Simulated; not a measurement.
**The vacancy V_Si in SiC (F-43m) at charge −2**

One charge state (−2) of a vacancy in SiC (F-43m), run in a cell of 64 host atoms with 1 Si taken out.

Program: an electronic-structure code. Level of theory: plane-wave PAW DFT, r2SCAN; relaxation and single points of a defect supercell at fixed charge in a uniform background. Results are calculated unless marked as measured.

**1. Set-up**

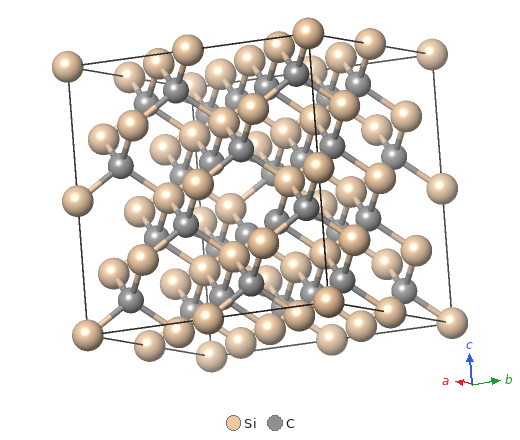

The starting structure, seen from a free direction (silicon light orange, carbon grey). Bonds to atoms that aren't drawn are left out. Some periodic images of atoms are drawn too.

The cell holds 63 atoms: 31 Si and 32 C. Its edges and angles: a = 8.713 Å, b = 8.713 Å, c = 8.713 Å, α = 90.0°, β = 90.0°, γ = 90.0°. It derives from SiC (space group F-43m). Nearest the centre at fractional (0.500, 0.500, 0.500): C31 at 1.89 Å, C46 at 1.89 Å, C53 at 1.89 Å, C8 at 1.89 Å, Si27 at 3.08 Å, Si28 at 3.08 Å, Si19 at 3.08 Å, Si12 at 3.08 Å. The cell carries charge −2.

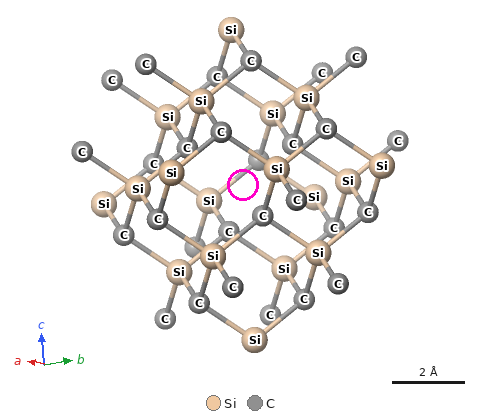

The atoms within 5 Å of the centre. A ring marks the centre wherever it is empty.

As a file:

```xyz
63
Lattice="8.7132 0.0000 0.0000 0.0000 0.0000 -8.7132 0.0000 8.7132 0.0000" Properties=species:S:1:pos:R:3 pbc="T T T"
Si    0.0000    0.0000    0.0000
Si    0.0000    2.1783   -2.1783
Si    2.1783    2.1783    0.0000
Si    2.1783    0.0000   -2.1783
C     1.0891    3.2674   -1.0891
C     1.0891    1.0891   -3.2674
C     3.2674    1.0891   -1.0891
C     3.2674    3.2674   -3.2674
Si    0.0000    4.3566    0.0000
Si    0.0000    6.5349   -2.1783
Si    2.1783    6.5349    0.0000
Si    2.1783    4.3566   -2.1783
C     1.0891    7.6240   -1.0891
C     1.0891    5.4457   -3.2674
C     3.2674    5.4457   -1.0891
C     3.2674    7.6240   -3.2674
Si    0.0000    0.0000   -4.3566
Si    0.0000    2.1783   -6.5349
Si    2.1783    2.1783   -4.3566
Si    2.1783    0.0000   -6.5349
C     1.0891    3.2674   -5.4457
C     1.0891    1.0891   -7.6240
C     3.2674    1.0891   -5.4457
C     3.2674    3.2674   -7.6240
Si    0.0000    4.3566   -4.3566
Si    0.0000    6.5349   -6.5349
Si    2.1783    6.5349   -4.3566
Si    2.1783    4.3566   -6.5349
C     1.0891    7.6240   -5.4457
C     1.0891    5.4457   -7.6240
C     3.2674    5.4457   -5.4457
C     3.2674    7.6240   -7.6240
Si    4.3566    0.0000    0.0000
Si    4.3566    2.1783   -2.1783
Si    6.5349    2.1783    0.0000
Si    6.5349    0.0000   -2.1783
C     5.4457    3.2674   -1.0891
C     5.4457    1.0891   -3.2674
C     7.6240    1.0891   -1.0891
C     7.6240    3.2674   -3.2674
Si    4.3566    4.3566    0.0000
Si    4.3566    6.5349   -2.1783
Si    6.5349    6.5349    0.0000
Si    6.5349    4.3566   -2.1783
C     5.4457    7.6240   -1.0891
C     5.4457    5.4457   -3.2674
C     7.6240    5.4457   -1.0891
C     7.6240    7.6240   -3.2674
Si    4.3566    0.0000   -4.3566
Si    4.3566    2.1783   -6.5349
Si    6.5349    2.1783   -4.3566
Si    6.5349    0.0000   -6.5349
C     5.4457    3.2674   -5.4457
C     5.4457    1.0891   -7.6240
C     7.6240    1.0891   -5.4457
C     7.6240    3.2674   -7.6240
Si    4.3566    6.5349   -6.5349
Si    6.5349    6.5349   -4.3566
Si    6.5349    4.3566   -6.5349
C     5.4457    7.6240   -5.4457
C     5.4457    5.4457   -7.6240
C     7.6240    5.4457   -5.4457
C     7.6240    7.6240   -7.6240
```

Screening for the image-charge correction: ε∞ = 7.06, ε0 = 10.43, computed on the host (DFPT, PBEsol, on the r2SCAN cell), and a cell off the functional's own equilibrium shifts the ionic part.

The cell's shortest repeat is 8.7 Å.

**2. Relaxation, r2SCAN**

Each atom starts 0.05 Å or so off its site in a random direction: a symmetric start keeps its symmetry, and would miss off-centre moves and Jahn–Teller distortions. Forces are taken at one point at (¼, ¼, ¼). The cell holds 2 electrons more than the neutral one, with a uniform background that keeps it neutral on the whole.

File qm2.relax/input.yaml:

```yaml
crystal:
  lattice:
    - [4.35659249, 0.0, 0.0]
    - [0.0, 0.0, -4.35659249]
    - [0.0, 4.35659249, 0.0]
  atoms:
    - { symbol: Si, position: [0.0, 0.0, 0.0] }
    - { symbol: Si, position: [0.0, 0.5, 0.5] }
    - { symbol: Si, position: [0.5, 0.0, 0.5] }
    - { symbol: Si, position: [0.5, 0.5, 0.0] }
    - { symbol: C, position: [0.25, 0.25, 0.75] }
    - { symbol: C, position: [0.25, 0.75, 0.25] }
    - { symbol: C, position: [0.75, 0.25, 0.25] }
    - { symbol: C, position: [0.75, 0.75, 0.75] }
  supercell: [2, 2, 2]
  defects: [{ vacancy: 56 }]
total_charge: -2
basis:
  ecutwfc: 500
  xc_grid: 2
hamiltonian:
  xc: r2scan
  pseudopotentials: { kind: paw, paw: { folder: soft_1 } }
kpoints:
  mp_grid: { grid: [1, 1, 1], shift: [0.25, 0.25, 0.25] }
scf:
  occupations: { method: fixed }
  max_iter: 100
output:
  forces: true
  charged_corrections: { epsilon: 7.06, static_epsilon: 10.43 }
relax:
  f_tol: 0.02
  max_steps: 80
  random_displacement: { amplitude: 0.05, seed: 4993 }
checkpoint:
  write: "../qm2.relax.run"
  compress: false
  write_wavefunctions: true
  write_every: 100000
```

On the command line:

```sh
dft run input.yaml --threads 8 --pin off --max-ram 15073MiB --backend cpu --events-out ev --progress --plain --runs-dir out
```

Numbers of over 12 decimals in the logs are rounded to 6 here.

Log:

```text
[... repeated set-up lines and file paths are left out, and long positions are rounded to six places ...]
Engine: dft, aarch64-unknown-linux-gnu
Pseudopotentials: kind: paw
Pseudopotential: Si, paw, valence charge 4, recommended cutoff 500 eV (meta_gga), soft_1/Si.paw
Pseudopotential: C, paw, valence charge 4, recommended cutoff 500 eV (meta_gga), soft_1/C.paw
Functional definition: r2SCAN
  parameter k0 = 0.174
  parameter k1 = 0.065
  parameter a1 = 4.9479
  exchange = r2scan_x(k0 = k0, k1 = k1, a1 = a1)
  correlation = r2scan_c
Crystal: 63 atoms, lattice volume = 661.501 Å³
Basis set: ecut = 500 eV, 16831 PW (Γ), exchange–correlation on 128×128×128 points (8 copies of the dense FFT grid, shifted against one another)
Bands: 190, of which v1, the nominal top of the filled ones, is band 127 counted from 1 (126 counted from 0)
Symmetry: 1 space group operations
k-points: 1
Non-local potential: Si, projectors of the file, l = 0: 2, l = 1: 2, l = 2: 1
Non-local potential: C, projectors of the file, l = 0: 2, l = 1: 2, l = 2: 1
PAW form: soft (Blöchl's): semilocal exchange-correlation on the pseudo side does not see the compensation charge
PAW frozen core: Si, regenerated for the run's functional (the file was generated under x = pbe(κ = 0.804, μ = 0.219515), c = pbe(β = 0.066725))
PAW frozen core: C, regenerated for the run's functional (the file was generated under x = pbe(κ = 0.804, μ = 0.219515), c = pbe(β = 0.066725))
PAW one-centre angular grid: Si, 302 points (default); XC on 160 Gauss nodes
PAW one-centre angular grid: C, 302 points (default); XC on 219 of its mesh's 2255 points in the sphere
Initial density: superposition of atomic densities (chi_scale 0.1, normalization cell, long waves kept (reshape's long-wave potential 0.08 eV rms))
Initial wavefunctions: pseudopotential atomic-orbital guess
Functional: x = r2scan, c = r2scan; τ floored in thin density (d = 2e-4 eV/Å³)
SCF iter   1: F=—  HF=-27883.090064 eV  |F-HF|=—  |Δ(HF+E_count)|=         —  Δρ=1.28e-1  dr2=1.35e2  dr2_τ=1.58e1  ethr=3.10e-3  ⟨swp⟩=5.0  Hψ=660  notcnv=0  defer=59
preconditioner: auto → Resta (q_TF=auto, 2.326 Å⁻¹)  ε∞=3.9  [insulator: Δε(μ)=0.236 eV  Ē_g=13.414 eV  n_scr=146 (ndim 8)  ℏωp=23.0 eV  f_vac=0.000  ε∞_Penn≈3.9]
SCF iter   2: F=—  HF=-27851.999989 eV  |F-HF|=—  |Δ(HF+E_count)|=    3.11e1  Δρ=5.48e-2  dr2=2.36e1  dr2_τ=1.94e0  ethr=3.10e-3  ⟨swp⟩=5.0  Hψ=429  notcnv=0  defer=59
SCF iter   3: F=—  HF=-27854.356686 eV  |F-HF|=—  |Δ(HF+E_count)|=    2.36e0  Δρ=3.70e-2  dr2=1.51e1  dr2_τ=1.11e0  ethr=3.10e-3  ⟨swp⟩=4.0  Hψ=266  notcnv=0  defer=59
SCF iter   4: F=—  HF=-27852.253188 eV  |F-HF|=—  |Δ(HF+E_count)|=    2.10e0  Δρ=2.09e-2  dr2=4.54e0  dr2_τ=7.26e-2  ethr=3.10e-3  ⟨swp⟩=3.0  Hψ=216  notcnv=0  defer=60
SCF iter   5: F=—  HF=-27853.432733 eV  |F-HF|=—  |Δ(HF+E_count)|=    1.18e0  Δρ=2.47e-2  dr2=8.55e0  dr2_τ=3.61e-1  ethr=1.79e-3  ⟨swp⟩=3.0  Hψ=263  notcnv=0  defer=60
SCF iter   6: F=—  HF=-27853.116551 eV  |F-HF|=—  |Δ(HF+E_count)|=   3.16e-1  Δρ=2.73e-2  dr2=1.22e1  dr2_τ=2.41e-1  ethr=1.79e-3  ⟨swp⟩=2.0  Hψ=234  notcnv=0  defer=59
SCF iter   7: F=—  HF=-27852.488289 eV  |F-HF|=—  |Δ(HF+E_count)|=   6.28e-1  Δρ=1.96e-2  dr2=5.93e0  dr2_τ=9.46e-2  ethr=1.79e-3  ⟨swp⟩=2.0  Hψ=199  notcnv=0  defer=59
SCF iter   8: F=—  HF=-27852.246359 eV  |F-HF|=—  |Δ(HF+E_count)|=   2.42e-1  Δρ=1.52e-2  dr2=3.57e0  dr2_τ=6.94e-2  ethr=1.79e-3  ⟨swp⟩=2.0  Hψ=137  notcnv=0  defer=59
SCF iter   9: F=—  HF=-27852.093490 eV  |F-HF|=—  |Δ(HF+E_count)|=   1.53e-1  Δρ=1.13e-2  dr2=1.95e0  dr2_τ=2.23e-2  ethr=1.40e-3  ⟨swp⟩=1.0  Hψ=198  notcnv=0  defer=59
SCF iter  10: F=—  HF=-27852.042310 eV  |F-HF|=—  |Δ(HF+E_count)|=   5.12e-2  Δρ=1.19e-2  dr2=2.16e0  dr2_τ=3.68e-2  ethr=7.69e-4  ⟨swp⟩=1.0  Hψ=131  notcnv=0  defer=59
SCF iter  11: F=—  HF=-27852.047350 eV  |F-HF|=—  |Δ(HF+E_count)|=   5.04e-3  Δρ=1.60e-2  dr2=3.88e0  dr2_τ=7.72e-2  ethr=7.69e-4  ⟨swp⟩=1.0  Hψ=131  notcnv=0  defer=59
SCF iter  12: F=—  HF=-27852.014869 eV  |F-HF|=—  |Δ(HF+E_count)|=   3.25e-2  Δρ=1.52e-2  dr2=3.47e0  dr2_τ=2.04e-2  ethr=7.69e-4  ⟨swp⟩=1.0  Hψ=131  notcnv=0  defer=59
SCF iter  13: F=—  HF=-27852.009986 eV  |F-HF|=—  |Δ(HF+E_count)|=   4.88e-3  Δρ=9.77e-3  dr2=1.45e0  dr2_τ=4.71e-2  ethr=7.69e-4  ⟨swp⟩=1.0  Hψ=131  notcnv=0  defer=59
SCF iter  14: F=—  HF=-27851.974256 eV  |F-HF|=—  |Δ(HF+E_count)|=   3.57e-2  Δρ=7.41e-3  dr2=8.32e-1  dr2_τ=2.99e-3  ethr=5.71e-4  ⟨swp⟩=1.0  Hψ=131  notcnv=0  defer=59
SCF iter  15: F=—  HF=-27852.057912 eV  |F-HF|=—  |Δ(HF+E_count)|=   8.37e-2  Δρ=1.63e-2  dr2=4.07e0  dr2_τ=9.44e-2  ethr=3.27e-4  ⟨swp⟩=1.0  Hψ=131  notcnv=0  defer=59  recentre
SCF iter  16: F=—  HF=-27851.973125 eV  |F-HF|=—  |Δ(HF+E_count)|=   8.48e-2  Δρ=9.39e-3  dr2=1.34e0  dr2_τ=3.08e-2  ethr=3.27e-4  ⟨swp⟩=1.0  Hψ=131  notcnv=0  defer=59
SCF iter  17: F=—  HF=-27851.969403 eV  |F-HF|=—  |Δ(HF+E_count)|=   3.72e-3  Δρ=4.96e-3  dr2=3.68e-1  dr2_τ=2.12e-2  ethr=3.27e-4  ⟨swp⟩=1.0  Hψ=198  notcnv=0  defer=59
SCF iter  18: F=—  HF=-27851.973311 eV  |F-HF|=—  |Δ(HF+E_count)|=   3.91e-3  Δρ=7.94e-3  dr2=9.64e-1  dr2_τ=7.81e-3  ethr=1.45e-4  ⟨swp⟩=2.0  Hψ=132  notcnv=0  defer=59  recentre
SCF iter  19: F=—  HF=-27851.969817 eV  |F-HF|=—  |Δ(HF+E_count)|=   3.49e-3  Δρ=3.47e-3  dr2=1.75e-1  dr2_τ=1.40e-3  ethr=1.45e-4  ⟨swp⟩=1.0  Hψ=131  notcnv=0  defer=59
SCF iter  20: F=—  HF=-27851.976222 eV  |F-HF|=—  |Δ(HF+E_count)|=   6.41e-3  Δρ=1.30e-2  dr2=2.56e0  dr2_τ=5.16e-2  ethr=6.87e-5  ⟨swp⟩=1.0  Hψ=131  notcnv=0  defer=59  recentre
SCF iter  21: F=—  HF=-27851.969908 eV  |F-HF|=—  |Δ(HF+E_count)|=   6.31e-3  Δρ=5.12e-3  dr2=3.91e-1  dr2_τ=8.16e-3  ethr=6.87e-5  ⟨swp⟩=1.0  Hψ=131  notcnv=0  defer=59
SCF iter  22: F=—  HF=-27851.982208 eV  |F-HF|=—  |Δ(HF+E_count)|=   1.23e-2  Δρ=1.42e-2  dr2=3.06e0  dr2_τ=4.24e-2  ethr=6.87e-5  ⟨swp⟩=1.0  Hψ=131  notcnv=0  defer=59  recentre
SCF iter  23: F=—  HF=-27851.972567 eV  |F-HF|=—  |Δ(HF+E_count)|=   9.64e-3  Δρ=9.56e-3  dr2=1.39e0  dr2_τ=2.08e-2  ethr=6.87e-5  ⟨swp⟩=1.0  Hψ=131  notcnv=0  defer=59
SCF iter  24: F=—  HF=-27851.969479 eV  |F-HF|=—  |Δ(HF+E_count)|=   3.09e-3  Δρ=4.60e-3  dr2=3.20e-1  dr2_τ=3.62e-3  ethr=6.87e-5  ⟨swp⟩=1.0  Hψ=131  notcnv=0  defer=59
SCF iter  25: F=—  HF=-27851.969146 eV  |F-HF|=—  |Δ(HF+E_count)|=   3.33e-4  Δρ=1.71e-3  dr2=4.24e-2  dr2_τ=5.79e-4  ethr=6.87e-5  ⟨swp⟩=1.0  Hψ=131  notcnv=0  defer=59
SCF iter  26: F=—  HF=-27851.969678 eV  |F-HF|=—  |Δ(HF+E_count)|=   5.32e-4  Δρ=5.20e-3  dr2=4.08e-1  dr2_τ=7.60e-3  ethr=1.67e-5  ⟨swp⟩=1.0  Hψ=131  notcnv=0  defer=59  recentre
[...]
SCF iter  65: F=—  HF=-27854.995524 eV  |F-HF|=—  |Δ(HF+E_count)|=   3.71e-9  Δρ=1.28e-5  dr2=2.67e-6  dr2_τ=4.66e-8  ethr=1.85e-9  ⟨swp⟩=1.0  Hψ=131  notcnv=0  defer=59
SCF iter  66: F=—  HF=-27854.995524 eV  |F-HF|=—  |Δ(HF+E_count)|=   2.11e-9  Δρ=1.18e-5  dr2=2.28e-6  dr2_τ=5.22e-8  ethr=1.05e-9  ⟨swp⟩=1.0  Hψ=131  notcnv=0  defer=59
SCF iter  67: F=—  HF=-27854.995524 eV  |F-HF|=—  |Δ(HF+E_count)|=   3.02e-9  Δρ=2.62e-5  dr2=1.13e-5  dr2_τ=1.54e-7  ethr=8.98e-10  ⟨swp⟩=1.0  Hψ=131  notcnv=0  defer=59  recentre
SCF iter  68: F=—  HF=-27854.995524 eV  |F-HF|=—  |Δ(HF+E_count)|=   3.99e-9  Δρ=1.29e-5  dr2=2.73e-6  dr2_τ=3.72e-8  ethr=8.98e-10  ⟨swp⟩=1.0  Hψ=131  notcnv=0  defer=59
SCF iter  69: F=—  HF=-27854.995524 eV  |F-HF|=—  |Δ(HF+E_count)|=  5.28e-10  Δρ=6.36e-6  dr2=6.65e-7  dr2_τ=1.85e-8  ethr=8.98e-10  ⟨swp⟩=1.0  Hψ=131  notcnv=0  defer=59
SCF iter  70: F=—  HF=-27854.995524 eV  |F-HF|=—  |Δ(HF+E_count)|=  2.04e-10  Δρ=6.68e-6  dr2=7.33e-7  dr2_τ=1.08e-8  ethr=2.62e-10  ⟨swp⟩=1.0  Hψ=131  notcnv=0  defer=59
SCF iter  71: F=—  HF=-27854.995524 eV  |F-HF|=—  |Δ(HF+E_count)|=  2.07e-10  Δρ=5.79e-6  dr2=5.50e-7  dr2_τ=9.57e-9  ethr=2.62e-10  ⟨swp⟩=1.0  Hψ=131  notcnv=0  defer=59
SCF iter  72: F=—  HF=-27854.995524 eV  |F-HF|=—  |Δ(HF+E_count)|=  1.09e-10  Δρ=6.81e-6  dr2=7.60e-7  dr2_τ=1.47e-8  ethr=2.16e-10  ⟨swp⟩=1.0  Hψ=131  notcnv=0  defer=59
SCF iter  73: F=—  HF=-27854.995524 eV  |F-HF|=—  |Δ(HF+E_count)|=  2.62e-10  Δρ=5.21e-6  dr2=4.46e-7  dr2_τ=9.33e-9  ethr=2.16e-10  ⟨swp⟩=1.0  Hψ=131  notcnv=0  defer=59
SCF iter  74: F=—  HF=-27854.995524 eV  |F-HF|=—  |Δ(HF+E_count)|=  4.33e-10  Δρ=2.95e-6  dr2=1.43e-7  dr2_τ=3.11e-9  ethr=1.76e-10  ⟨swp⟩=1.0  Hψ=131  notcnv=0  defer=59
SCF iter  75: F=—  HF=-27854.995524 eV  |F-HF|=—  |Δ(HF+E_count)|=  1.46e-10  Δρ=5.66e-6  dr2=5.26e-7  dr2_τ=9.53e-9  ethr=5.62e-11  ⟨swp⟩=1.0  Hψ=131  notcnv=0  defer=59  recentre
SCF iter  76: F=—  HF=-27854.995524 eV  |F-HF|=—  |Δ(HF+E_count)|=  1.53e-10  Δρ=3.24e-6  dr2=1.72e-7  dr2_τ=3.18e-9  ethr=5.62e-11  ⟨swp⟩=1.0  Hψ=131  notcnv=0  defer=59
SCF iter  77: F=-27854.995524 eV  HF=-27854.995524 eV  |F-HF|=8.34e-8  |Δ(HF+E_count)|=  7.28e-12  Δρ=2.44e-6  dr2=9.83e-8  dr2_τ=2.08e-9  ethr=3.94e-11  ⟨swp⟩=1.0  Hψ=325  notcnv=0
SCF 8 converged in 77 iterations: F = -27854.995524 eV  dr2 = 9.83e-8
relax step   8: F+E_penalty+E_count = -27854.99552378 eV  Δ(F+E_penalty+E_count) = -1.488e-4 eV  max|allowed force component| = 6.480e-3 eV/Å  Δτ_max = 0.0027 Å  (77 SCF iters, accepted)
NSCF: frozen V_eff on 1 k-points
the band table was solved once a step of the walk had ended and its energy, with any forces and stress, was formed, with the checks that follow a solve (1089 applications of the Hamiltonian). They found nothing against the state; [...]
iter 1 solved again at ethr=2.01e-11 eV; its pass at ethr=3.10e-3 eV (dr2=5.10e-8 eV) is discarded
SCF iter   1: F=—  HF=-27854.995524 eV  |F-HF|=—  |Δ(HF+E_count)|=         —  Δρ=2.44e-6  dr2=9.83e-8  dr2_τ=2.08e-9  ethr=2.01e-11  ⟨swp⟩=1.0  Hψ=529  notcnv=0
SCF iter   2: F=—  HF=-27854.995528 eV  |F-HF|=—  |Δ(HF+E_count)|=   4.26e-6  Δρ=6.07e-4  dr2=6.05e-3  dr2_τ=1.30e-4  ethr=2.01e-11  ⟨swp⟩=4.0  Hψ=512  notcnv=0  recentre
SCF iter   3: F=—  HF=-27854.995524 eV  |F-HF|=—  |Δ(HF+E_count)|=   4.25e-6  Δρ=2.32e-5  dr2=8.85e-6  dr2_τ=1.89e-7  ethr=2.01e-11  ⟨swp⟩=2.0  Hψ=230  notcnv=0
SCF iter   4: F=-27854.995524 eV  HF=-27854.995524 eV  |F-HF|=1.86e-8  |Δ(HF+E_count)|=   4.21e-9  Δρ=1.15e-6  dr2=2.19e-8  dr2_τ=4.70e-10  ethr=2.01e-11  ⟨swp⟩=2.0  Hψ=398  notcnv=0
SCF 9 converged in 4 iterations: F = -27854.995524 eV  dr2 = 2.19e-8
NSCF: frozen V_eff on 1 k-points
the band table was solved once a step of the walk had ended and its energy, with any forces and stress, was formed, with the checks that follow a solve (679 applications of the Hamiltonian). They found nothing against the state; [...]
SCF converged after 4 iterations
Free energy (F): -27854.995524 eV
Harris-Foulkes:  -27854.995524 eV  (|F-HF|=1.86e-8)
Internal energy: -27854.995524 eV  (E = F + TS)
E sigma→0 (E₀):  -27854.995524 eV
Fermi energy:    10.109986 eV
--- Per-component energies (eV) ---
  E_band       = 738.034452
  E_kinetic    = 4262.697288
  E_local      = -3243.116200  (includes V_loc(G=0)·N_el)
  E_nonlocal   = 1396.534336
  E_hartree    = 1094.220042
  E_xc         = -3209.130002
  E_vxc        = -3741.668530  (∫ρ·V_xc dr)
  E_paw        = -19320.717550  (= ΣΔE_a)
  E_vpaw       = -299.899007  (= ΣTr[D̂ρ^β])
  E_aug_tail   = 0.000452  (compensation charges beyond the density's cutoff)
  E_vtau       = 175.046026  (kinetic-family band-sum trace: ∫τ·v_τ [+ j·A + Jᵃ·Aᵃ] dr)
  E_ewald      = -8832.321700
  E_core_change = -3.162190  (= ΣΔE_core)
  E_smearing   = -0.000000  (= −TS)
  E_closure    = -0.000000  (closes the sum)
  E_deformation_potential = -35.396541  (in the stress; not in F)
  Σ components = -27854.995524   (vs F -27854.995524, Δ=0.00e0)
--- Forces (eV/Å), atoms counted from 1 ---
  atom   1  Si    -0.00086409    -0.00040400     0.00082495
  atom   2  Si     0.00306261    -0.00073799     0.00053522
  [... 5 atoms left out ...]
  atom   8  C      0.00282688     0.00620453    -0.00356459
  [... 3 atoms left out ...]
  atom  12  Si    -0.00104427    -0.00413992    -0.00134061
  [... 6 atoms left out ...]
  atom  19  Si    -0.00143120     0.00069660     0.00174700
  [... 7 atoms left out ...]
  atom  27  Si    -0.00062422    -0.00080327    -0.00589009
  atom  28  Si     0.00219810     0.00318882     0.00084254
  [... 2 atoms left out ...]
  atom  31  C     -0.00161643    -0.00147325     0.00472255
  [... 12 atoms left out ...]
  atom  44  Si     0.00347117    -0.00393088     0.00119683
  [... 1 atom left out ...]
  atom  46  C      0.00143119    -0.00107790    -0.00054732
  [... 3 atoms left out ...]
  atom  50  Si     0.00282977     0.00313618     0.00269065
  [... 2 atoms left out ...]
  atom  53  C      0.00520287     0.00144181     0.00041452
  [... 10 atoms left out ...]
  max |Σ_I F_I| component: 8.18e-3 eV/Å
--- Charged-cell corrections in eV (Makov–Payne, q = -2.000 e, ε = 10.430) ---
  F (periodic)     = -27854.995524  (uncorrected; the corrections below are reported, never added to it)
  E_corr1          = +0.899136  (monopole, q²α_M/2εL)
  F Makov-Payne    = -27854.096388  (F + E_corr1; no measured alignment; for a localised charge, not one spread in a band: unchecked)
  no potential alignment in this run, which stands beside a crystal: run the host's input off dft write-host-input, and read the two finished runs by dft place-levels (neither reads a slab, a wire or a sheet, whose cell leaves a vacuum)
--- Band table (eV) ---
  k-point 0: bands = ["-6.8707", "-6.0865", "-6.0839", "-5.9325", [... 182 left out ...] "17.7175", "17.7269", "17.7723", "17.7847"]
--- Relaxed structure (8 steps of the walk, 8 accepted, 0 SCFs on fresh bases) ---
  F+E_penalty+E_count = -27854.99552378 eV   max|allowed force component| = 6.480e-3 eV/Å
  atoms:
    - { symbol: Si, position: [-0.000630, 0.000248, -0.000276] }
    - { symbol: Si, position: [0.000263, 0.250320, 0.249968] }
    [... 5 atoms left out ...]
    - { symbol: C, position: [0.366773, 0.366281, 0.365750] }
    [... 3 atoms left out ...]
    - { symbol: Si, position: [0.253904, 0.254007, 0.495166] }
    [... 6 atoms left out ...]
    - { symbol: Si, position: [0.253785, 0.495697, 0.253645] }
    [... 7 atoms left out ...]
    - { symbol: Si, position: [0.251569, 0.500202, 0.747375] }
    - { symbol: Si, position: [0.251990, 0.747749, 0.499270] }
    [... 2 atoms left out ...]
    - { symbol: C, position: [0.363996, 0.638274, 0.637602] }
    [... 12 atoms left out ...]
    - { symbol: Si, position: [0.746229, 0.252223, 0.499711] }
    [... 1 atom left out ...]
    - { symbol: C, position: [0.634974, 0.364434, 0.636285] }
    [... 3 atoms left out ...]
    - { symbol: Si, position: [0.499328, 0.747949, 0.251064] }
    [... 2 atoms left out ...]
    - { symbol: C, position: [0.635163, 0.636835, 0.363700] }
    [... 10 atoms left out ...]
```

Elapsed: 4.2 min, on 8 threads of Arm Neoverse N1, shared host; peak memory 1.3 GiB; 31 min of CPU time.

(Continued in part 2 of 2.)

[Logs are printed without paths, hosts, clocks, repeated set-up lines and the standing remarks that a program may print on its own settings, such as how far it seeks lower states.]

[Hosts, paths, dates, database ids (printed as entryN), source tags and the programs' standing remarks are cut or masked in the printed files.]

[A defect's name tells the site on which it was built; relaxed atoms can leave that site.]

[For some hosts the program warned that the k-mesh of the response run may be too coarse for force constants and the static dielectric constant; such warnings are not shown here.]
